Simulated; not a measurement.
**The (110) face of fcc Pd (8-atom slab): surface electronic structure**

Aim: the bands that angle-resolved photoemission would see on the (110) face of fcc Pd (8-atom slab), and the vacuum level.

Calculated with an electronic-structure code; DFT, PBE, plane-wave PAW, default files, scalar-relativistic, in the first sound run; inputs show where later runs differ.

## Step 1: The starting structure

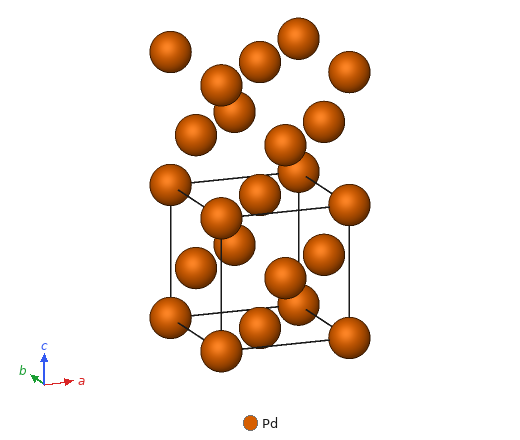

The starting structure, seen slightly off an axis (palladium orange). 1×1×2 cells are drawn. This picture shows the conventional cell, with its axes. Some periodic images of atoms are drawn too.

## Step 2: The crystal that the slab is cut from

The crystal itself, as given and without relaxation, is the reference for what the surface changes.

input.yaml reads:

```yaml
crystal:
  lattice:
    - [0.0, 1.9465, 1.9465]
    - [1.9465, 0.0, 1.9465]
    - [1.9465, 1.9465, 0.0]
  atoms:
    - { symbol: Pd, position: [0.0, 0.0, 0.0] }
kpoints:
  mp_grid: { grid: [18, 18, 18] }
scf:
  occupations: { method: fermi_dirac, width: 0.05 }
  n_extra_bands: 12
hamiltonian:
  xc: pbe
  pseudopotentials: { kind: paw }
output:
  forces: true
  stress: true
  dos:
    projected: true
    de: 0.05
    e_range: [-30, 12]
    nscf_kmesh: { grid: [24, 24, 24] }
```

The run is started by

```
> dft run input.yaml --threads 8 --pin off --max-ram 20480MiB --backend cpu --events-out ev --progress --plain --runs-dir out
```

Numbers of over 12 decimals in the logs are rounded to 6 here.

What it wrote:

```text
scf.n_extra_bands = 12 over 9 filled bands (N_el = 18.0): the run solves 21 bands
Engine: dft, aarch64-unknown-linux-gnu
Pseudopotentials: kind: paw
Pseudopotential: Pd, paw, valence charge 18, recommended cutoff 420 eV (normal), Pd.paw
Functional definition: PBE
  parameter kappa = 0.804
  parameter beta = 0.066725
  exchange = pbe_x(kappa = kappa, mu = beta*pi^2/3)
  correlation = pbe_c(beta = beta)
Crystal: 1 atoms, lattice volume = 14.750 Å³
Basis set: ecut = 420 eV, 283 PW (Γ), exchange–correlation on 40×40×40 points (8 copies of the dense FFT grid, shifted against one another)
Bands: 21, of which v1, the nominal top of the filled ones, is band 9 counted from 1 (8 counted from 0)
Symmetry: 48 space group operations
Space group: Fm-3m (ITA 225), of the structure as read, at distance tolerance 2.5e-5 Å
k-points: 195 of 5832
Non-local potential: Pd, projectors of the file, l = 0: 2, l = 1: 2, l = 2: 2, l = 3: 1
PAW form: soft (Blöchl's): semilocal exchange-correlation on the pseudo side does not see the compensation charge
PAW one-centre angular grid: Pd, 590 points (default); XC on 64 Gauss nodes
Initial density: superposition of atomic densities (neutral atoms: chi_scale 0, normalization atom), corrected by the library's trained network
Initial wavefunctions: pseudopotential atomic-orbital guess
Functional: x = pbe(κ = 0.804, μ = 0.219515), c = pbe(β = 0.066725)
SCF iter   1: F=—  HF=-6972.849435 eV  |F-HF|=—  |Δ(HF+E_count)|=         —  Δρ=4.26e-3  dr2=1.60e-3  ethr=1.77e-3  ⟨swp⟩=5.4  Hψ=20365  notcnv=0  defer=604
preconditioner: auto → none  [metal: Δε(μ)=0.008 eV  Ē_g=27.953 eV  σ=0.050 eV  W_gap=0.04  n_scr=8 (ndim 8)  ℏωp=30.6 eV  f_vac=0.000  D(μ)=2.25/eV (n_scr^D=26)  sad-step TF]
SCF iter   2: F=—  HF=-6972.849257 eV  |F-HF|=—  |Δ(HF+E_count)|=   1.78e-4  Δρ=1.89e-3  dr2=1.77e-4  ethr=8.91e-6  ⟨swp⟩=1.3  Hψ=5729  notcnv=0  defer=1047
SCF iter   3: F=—  HF=-6972.849343 eV  |F-HF|=—  |Δ(HF+E_count)|=   8.68e-5  Δρ=5.41e-4  dr2=2.23e-5  ethr=9.86e-7  ⟨swp⟩=1.0  Hψ=2851  notcnv=0  defer=1047
SCF iter   4: F=—  HF=-6972.849348 eV  |F-HF|=—  |Δ(HF+E_count)|=   5.03e-6  Δρ=5.60e-5  dr2=1.64e-7  ethr=1.24e-7  ⟨swp⟩=2.4  Hψ=3816  notcnv=0  defer=1047
iter 5 did not close the SCF: its close was put off for the readings that it lacked (scf_convergence_deferred on its scf_iter line)
SCF iter   5: F=-6972.849349 eV  HF=-6972.849349 eV  |F-HF|=3.79e-9  |Δ(HF+E_count)|=   1.26e-7  Δρ=7.99e-6  dr2=6.58e-9  ethr=9.08e-10  ⟨swp⟩=2.2  Hψ=4458  notcnv=0  defer=1047
SCF iter   6: F=-6972.849349 eV  HF=-6972.849349 eV  |F-HF|=6.28e-11  |Δ(HF+E_count)|=   1.54e-9  Δρ=1.40e-6  dr2=1.52e-10  ethr=3.66e-11  ⟨swp⟩=7.1  Hψ=17448  notcnv=0
SCF 1 converged in 6 iterations: F = -6972.849349 eV  dr2 = 1.52e-10
  greatest PAW one-centre occupation: 0.999 electrons in one spin orbital (limit 2), on the Pd atom at site 0 (counted from 0), in its partial waves of l = 0
NSCF: frozen V_eff on 413 k-points
SCF converged after 6 iterations
Free energy (F): -6972.849349 eV
Harris-Foulkes:  -6972.849349 eV  (|F-HF|=6.28e-11)
Internal energy: -6972.831296 eV  (E = F + TS)
E sigma→0 (E₀):  -6972.840322 eV
Entropy (-TS):   -0.018053 eV (-18.053 meV/atom)
Fermi energy:    19.821752 eV
--- Per-component energies (eV) ---
  E_band       = -136.409495
  E_kinetic    = 514.030201
  E_local      = -1748.862033  (includes V_loc(G=0)·N_el)
  E_nonlocal   = 217.106812
  E_hartree    = 711.316570
  E_xc         = -168.899116
  E_vxc        = -211.936504  (∫ρ·V_xc dr)
  E_paw        = -3750.207521  (= ΣΔE_a)
  E_vpaw       = -329.381899  (= ΣTr[D̂ρ^β])
  E_aug_tail   = 0.000238  (compensation charges beyond the density's cutoff)
  E_ewald      = -2747.316447
  E_smearing   = -0.018053  (= −TS)
  E_closure    = 0.000000  (closes the sum)
  Σ components = -6972.849349   (vs F -6972.849349, Δ=0.00e0)
--- Forces (eV/Å), atoms counted from 1 ---
  atom   1  Pd     0.00000000     0.00000000    -0.00000000
  max |Σ_I F_I| component: 6.37e-32 eV/Å
--- Stress (GPa, compression-positive) ---
        7.092858      -0.000000       0.000000
       -0.000000       7.092858       0.000000
        0.000000       0.000000       7.092858
  P = ⅓ Tr σ = 7.0929 GPa (70.929 kbar)
--- Band table (eV; the first three rows and the last of 195) ---
  k-point 0: bands = [... 5 lower, 16.9754, 16.9754, 16.9754, 18.5876, 18.5876, 36.8386, 41.5460, 41.5460, ... 8 higher]
  k-point 1: bands = [... 5 lower, 16.9351, 17.0148, 17.0148, 18.5685, 18.5685, 36.9588, 40.8237, 41.6769, ... 8 higher]
  k-point 2: bands = [... 5 lower, 16.8347, 17.1174, 17.1174, 18.5286, 18.5286, 37.2319, 39.3326, 42.0496, ... 8 higher]
  k-point 194: bands = [... 5 lower, 16.0773, 16.8223, 18.5436, 20.1133, 27.9768, 29.4614, 30.1782, 31.4541, ... 8 higher]
```

The job ended after 1.1 s (8 threads of Arm Neoverse V2, shared host; peak memory 0.31 GiB; 6.3 s of CPU time).

Numbers from this step:

| Property | Result |
| --- | --- |
| free energy | -6972.8493 eV |
| energy at zero smearing | -6972.8403 eV |
| smearing term TS | 0.01805 eV |
| Fermi energy | 19.82 eV |
| symmetry operations | 48 |
| pressure | 7.093 GPa |
| zero of energy | Fermi level |
| share of occupied states in no projected shell | 0.063 of the occupied states in the window |
| DOS at the Fermi level | 2.371 states/eV/cell |

The DOS has structure finer than the step of the table below, so its rows give means over 2 eV, whole bins alone (the curve runs from -8.62 to 12.0 eV). Peaks (eV: height): total -4.6: 2.63, -2.5: 3.58, -1.3: 2.09, -0.1: 3.02; Pd 4d -4.6: 2.46, -2.5: 3.45, -1.3: 1.99, -0.1: 2.93; Pd 5p* -4.8: 0.171, 3.5: 0.238, 7.4: 0.442, 11.0: 0.526; Pd 5s -4.6: 0.0136.

* holds the states left over by the projection beside any projected weight of its own. DOS against E, zero at the Fermi level; means over each step; values in states/eV/cell:

```
E (eV)  total    Pd 4d  Pd 5p*    Pd 5s
    -6  0.243    0.148  0.0936  0.00134
    -4   1.78     1.70  0.0790  0.00469
    -2   2.02     1.92   0.103   7.1e-4
     0   1.26     1.15   0.112   5.2e-4
     2  0.247   0.0452   0.202   2.2e-4
     4  0.242   0.0163   0.226   5.3e-5
     6  0.170  0.00487   0.165   8.3e-6
     8  0.303  0.00279   0.300   2.5e-5
    10  0.299  0.00117   0.298   1.0e-5
```

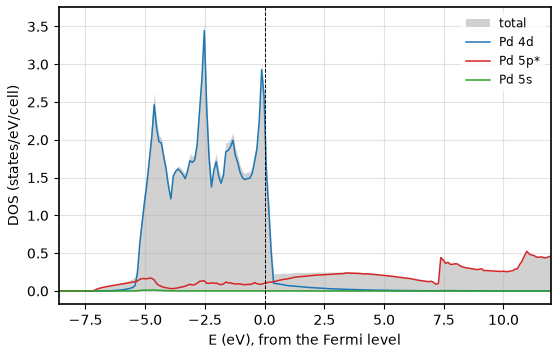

DOS against E.

This run's widths, added to any smearing of the DOS itself: Gaussian 0.35 eV, Lorentzian 0.1 eV plus 0.05 an eV of depth. Intensity against binding energy, zero at the Fermi level; values in % of the maximum within 13 eV:

```
binding energy (eV)  21.2 eV  40.8 eV  1486.7 eV  5414.7 eV
                 -1     1.81     1.81       1.81       1.82
                  0     55.8     55.8       55.8       55.8
                  1     70.8     70.8       70.8       70.9
                  2     72.3     72.3       72.3       72.4
                  3     78.7     78.7       78.7       78.7
                  4     66.3     66.3       66.3       66.3
                  5     49.1     49.1       49.2       49.7
                  6     4.79     4.73       4.84       5.14
                  7     1.53     1.51       1.55       1.65
                  8    0.798    0.796      0.801      0.814
```

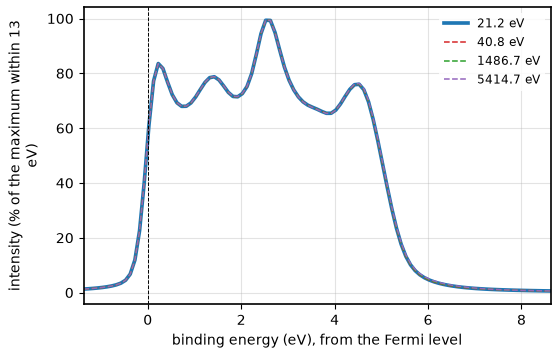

Intensity against binding energy.

Recipe: projected DOS times atomic cross section and asymmetry factor (linear light, 54.7° from the polarisation), occupied states only, Fermi edge at 300 K, a Lorentzian width of 0.1 eV growing by 0.05 eV per eV of binding energy, and a resolution of 0.35 eV. Curves are cut 10 eV under the photon energy, above any shell that the free atom's threshold puts out of reach, or at the lower edge of the window: 8.7 eV at 21.2 eV, 8.7 eV at 40.8 eV, 8.7 eV at 1486.7 eV and 8.7 eV at 5414.7 eV. Matrix elements of the solid and inelastic losses aren't modelled, nor non-dipole terms, which matter above 3 keV.

Share of each shell in the spectrum's area (%), by photon energy:

```
shell  21.2 eV  40.8 eV  1486.7 eV  5414.7 eV
Pd 4d     99.9    100.0       99.7       99.1
```

At this lattice the functional leaves a pressure of 7.1 GPa, which widens the bands against the functional's own equilibrium. At the Fermi level the DOS is 2.37 states/eV a cell, and on the broadened curves Pd 4d holds 96 % of the total there.

## Step 3: Relaxation

System of this step: Pd. The cell holds 8 atoms: 8 Pd. Its edges and angles: a = 3.893 Å, b = 2.753 Å, c = 23.635 Å, α = 90.0°, β = 90.0°, γ = 90.0°. It derives from Pd. How the cell was made: stoichiometric; both faces alike. Regions: L1, 1 atom (1 Pd); L2, 1 atom (1 Pd); L3, 1 atom (1 Pd); mid, 2 atoms (2 Pd); rest, 3 atoms (3 Pd). Vacuum lies along c.

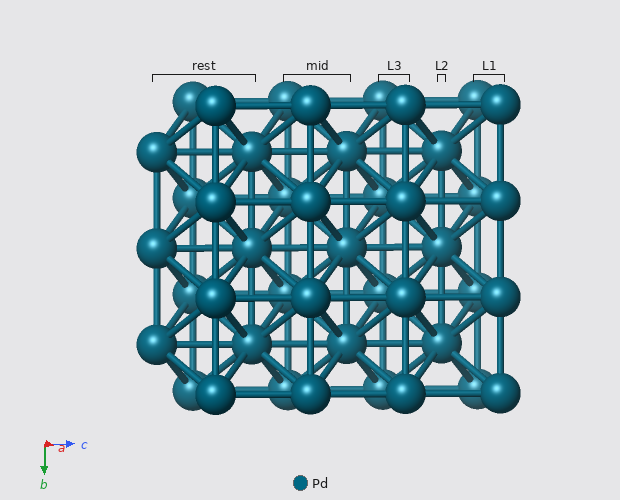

The cell of this step (palladium blue). 1×3×1 cells are drawn. Some periodic images of atoms are drawn too.

The cut or typed positions aren't at rest, and spectra shift with geometry, so the relaxation comes first. 2 atoms are held to stand for the bulk.

input.yaml reads:

```yaml
crystal:
  lattice:
    - [3.893, 0.0, 0.0]
    - [0.0, 2.7527666992, 0.0]
    - [0.0, 0.0, 23.6346834471]
  atoms:
    - { symbol: Pd, position: [1.0, 0.0, 0.7038251] }
    - { symbol: Pd, position: [0.5, 0.5, 0.645589357] }
    - { symbol: Pd, position: [1.0, 0.0, 0.587353614] }
    - { symbol: Pd, position: [0.5, 0.5, 0.529117871] }
    - { symbol: Pd, position: [1.0, 0.0, 0.470882129] }
    - { symbol: Pd, position: [0.5, 0.5, 0.412646386] }
    - { symbol: Pd, position: [1.0, 0.0, 0.354410643] }
    - { symbol: Pd, position: [0.5, 0.5, 0.2961749] }
kpoints:
  mp_grid: { grid: [8, 12, 1] }
scf:
  occupations: { method: fermi_dirac, width: 0.05 }
  n_extra_bands: 8
hamiltonian:
  xc: pbe
  pseudopotentials: { kind: paw }
output:
  forces: true
  write_potential: true
  volumetric_format: []
relax:
  f_tol: 0.03
  max_steps: 45
  constraints: [{ sites: [3, 4] }]
```

What it wrote:

```text
[...]
Crystal: 8 atoms, lattice volume = 253.282 Å³
Basis set: ecut = 420 eV, 4959 PW (Γ), exchange–correlation on 54×40×320 points (8 copies of the dense FFT grid, shifted against one another)
Bands: 80, of which v1, the nominal top of the filled ones, is band 72 counted from 1 (71 counted from 0)
Symmetry: 8 space group operations
[...]
k-points: 35 of 96
[...]
SCF iter   1: F=—  HF=-55780.691117 eV  |F-HF|=—  |Δ(HF+E_count)|=         —  Δρ=1.40e-2  dr2=4.26e0  ethr=1.77e-3  ⟨swp⟩=6.7  Hψ=10601  notcnv=0  defer=3
[...]
SCF iter   8: F=-55780.634987 eV  HF=-55780.634989 eV  |F-HF|=2.29e-6  |Δ(HF+E_count)|=   3.57e-6  Δρ=4.44e-5  dr2=9.16e-6  ethr=1.56e-8  ⟨swp⟩=10.8  Hψ=26488  notcnv=0
SCF 1 converged in 8 iterations: F = -55780.634987 eV  dr2 = 9.16e-6
[...]
relax step   1: F+E_penalty+E_count = -55780.63498694 eV  Δ(F+E_penalty+E_count) = +0.000e0 eV  max|allowed force component| = 5.637e-1 eV/Å  Δτ_max = 0.0000 Å  (8 SCF iters, dr2 threshold 2.25e-5 eV, accepted)
[...]
iter 1 solved again at ethr=5.04e-4 eV; its pass at ethr=3.10e-3 eV (dr2=7.25e-1 eV) is discarded
[...]
SCF iter   9: F=-55780.693222 eV  HF=-55780.693225 eV  |F-HF|=3.35e-6  |Δ(HF+E_count)|=   8.89e-7  Δρ=3.29e-5  dr2=4.49e-6  ethr=1.38e-8  ⟨swp⟩=11.7  Hψ=24053  notcnv=0
SCF 2 converged in 9 iterations: F = -55780.693222 eV  dr2 = 4.49e-6
relax step   2: F+E_penalty+E_count = -55780.69322170 eV  Δ(F+E_penalty+E_count) = -5.823e-2 eV  max|allowed force component| = 8.154e-2 eV/Å  Δτ_max = 0.1397 Å  (9 SCF iters, dr2 threshold 1.99e-5 eV, accepted)
SCF iter   1: F=—  HF=-55780.698806 eV  |F-HF|=—  |Δ(HF+E_count)|=         —  Δρ=2.35e-3  dr2=1.45e-2  ethr=1.99e-4  ⟨swp⟩=3.4  Hψ=5454  notcnv=0  defer=39
[...]
SCF iter  10: F=-55780.695708 eV  HF=-55780.695708 eV  |F-HF|=2.20e-9  |Δ(HF+E_count)|=   1.00e-8  Δρ=2.29e-6  dr2=2.24e-8  ethr=6.94e-11  ⟨swp⟩=9.4  Hψ=19667  notcnv=0
SCF 3 converged in 10 iterations: F = -55780.695708 eV  dr2 = 2.24e-8
relax step   3: F+E_penalty+E_count = -55780.69570797 eV  Δ(F+E_penalty+E_count) = -2.486e-3 eV  max|allowed force component| = 3.878e-3 eV/Å  Δτ_max = 0.0231 Å  (10 SCF iters, accepted)
NSCF: frozen V_eff on 35 k-points
the band table was solved once a step of the walk had ended and its energy, with any forces and stress, was formed, with the checks that follow a solve (12003 applications of the Hamiltonian). They found nothing against the state; the energy, forces and stress were not computed again (output.eigenvalues in the input reference)
WARN: The output density's exchange-correlation potential varies sharply where the density is thin. Do not read a vacuum level from v_tot or v_xc, or from such a field of the output density. On a cell that repeats whose density bears no net charge and no dipole along the vacuum's axis use v_es (v_loc + v_h of the components); under efield.dipole_correction with no amplitude use v_es + v_field, which holds any externa [...]
SCF converged after 10 iterations
Free energy (F): -55780.695708 eV
[...]
Internal energy: -55780.535753 eV  (E = F + TS)
E sigma→0 (E₀):  -55780.615731 eV
Entropy (-TS):   -0.159955 eV (-19.994 meV/atom)
Fermi energy:    6.660936 eV
[...]
--- Forces (eV/Å), atoms counted from 1 ---
  atom   1  Pd     0.00000000     0.00000000    -0.00175720
  atom   2  Pd     0.00000000     0.00000000     0.00387790
  atom   3  Pd    -0.00000000     0.00000000     0.00000557
  atom   4  Pd     0.00000000     0.00000000     0.15836764
  atom   5  Pd     0.00000000     0.00000000    -0.15836764
  atom   6  Pd    -0.00000000     0.00000000    -0.00000557
  atom   7  Pd     0.00000000     0.00000000    -0.00387790
  atom   8  Pd     0.00000000     0.00000000     0.00175720
  max |Σ_I F_I| component: 8.24e-18 eV/Å
--- Band table (eV; the first three rows and the last of 35) ---
  k-point 0: bands = [... 68 lower, 6.0727, 6.2909, 6.4693, 6.5431, 6.5933, 6.8020, 6.8552, 6.9200, ... 4 higher]
  k-point 1: bands = [... 68 lower, 6.1284, 6.2131, 6.3953, 6.4483, 6.5877, 6.7087, 6.9159, 6.9328, ... 4 higher]
  k-point 2: bands = [... 68 lower, 6.0441, 6.1098, 6.3185, 6.3574, 6.4959, 6.8633, 6.9215, 7.1264, ... 4 higher]
  k-point 34: bands = [... 68 lower, 6.7240, 6.7240, 6.8149, 6.8149, 8.5938, 8.5938, 10.2362, 10.2362, ... 4 higher]
--- Relaxed structure (3 steps of the walk, 3 accepted, 0 SCFs on fresh bases) ---
  F+E_penalty+E_count = -55780.69570797 eV   max|allowed force component| = 3.878e-3 eV/Å
  atoms:
    - { symbol: Pd, position: [1.0, 0, 0.705806] }
    - { symbol: Pd, position: [0.5, 0.5, 0.650523] }
    - { symbol: Pd, position: [1.0, 0, 0.589433] }
    - { symbol: Pd, position: [0.5, 0.5, 0.529117871] }
    - { symbol: Pd, position: [1.0, 0.0, 0.470882129] }
    - { symbol: Pd, position: [0.5, 0.5, 0.410567] }
    - { symbol: Pd, position: [1.0, 0, 0.349477] }
    - { symbol: Pd, position: [0.5, 0.5, 0.294194] }
```

It took 15 s on 8 threads; peak memory 1.3 GiB.

Step by step:

```
step  energy less that of the first step (eV)  largest force component (eV/Å)
   1                                   0.0000                          0.5637
   2                                  -0.0582                          0.0815
   3                                  -0.0607                          0.0039
```

The run keeps the 8 symmetry operations that it works with, so distortions that break them were not tested.

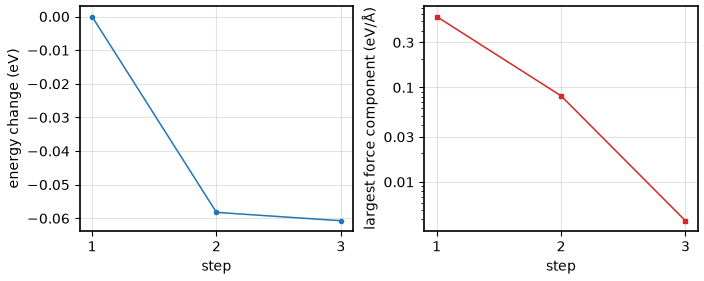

Energy and largest force along the relaxation.

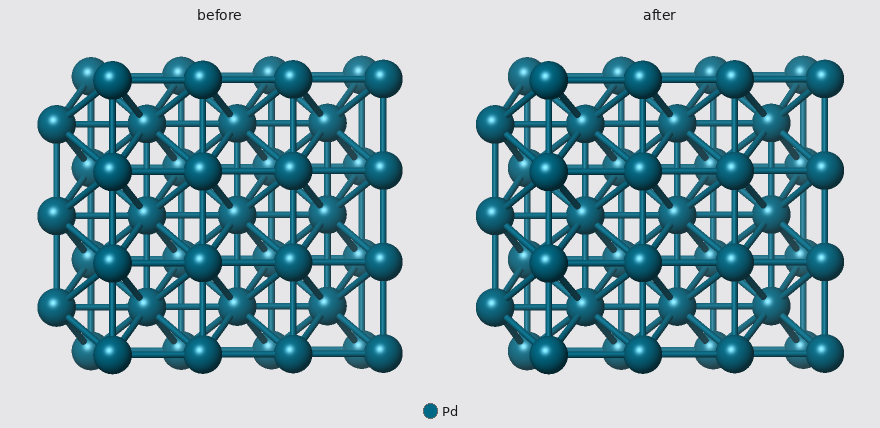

The structure before and after the relaxation, drawn at the same scale.

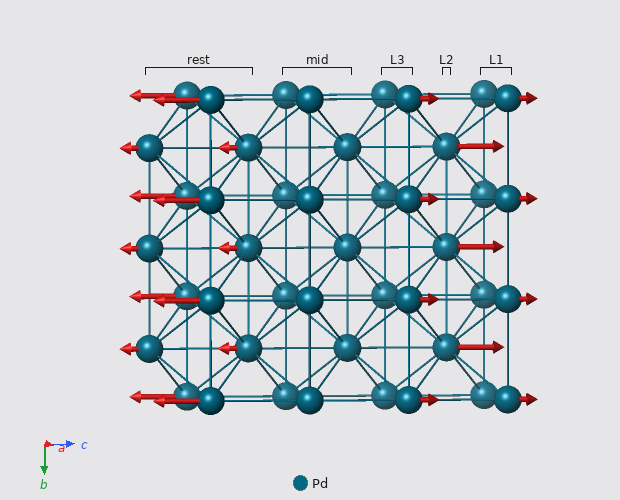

Displacements in the relaxation, exaggerated; the longest in the cell stands for 0.12 Å. 1×3×1 cells are drawn. Some periodic images of atoms are drawn too.

The atoms that moved most (Å):

```
atom     dx     dy      dz  length
 Pd2  0.000  0.000   0.117   0.117
 Pd7  0.000  0.000  -0.117   0.117
 Pd6  0.000  0.000  -0.049   0.049
 Pd3  0.000  0.000   0.049   0.049
 Pd1  0.000  0.000   0.047   0.047
 Pd8  0.000  0.000  -0.047   0.047
```

This step gave:

| Item | Value |
| --- | --- |
| free energy | -55780.6957 eV |
| energy at zero smearing | -55780.6157 eV |
| smearing term TS | 0.1600 eV |
| Fermi energy | 6.661 eV |
| symmetry operations | 8 |
| work function, upper face | 4.768 eV |
| work function, lower face | 4.768 eV |

The relaxation ends 7.6 meV an atom lower, with a largest force component of 0.0039 eV/Å on the free atoms.

(Part 1 of 4 ends here.)

[Logs are printed without paths, hosts, clocks, repeated set-up lines and the standing remarks that a program may print on its own settings, such as how far it seeks lower states.]

[Hosts, paths, dates, database ids (printed as entryN), source tags and the programs' standing remarks are cut or masked in the printed files.]

[Maps of the electrostatic potential energy from the program leave out the sawtooth potential of an applied field or a dipole correction, so their vacuum need not be flat; work functions include it.]
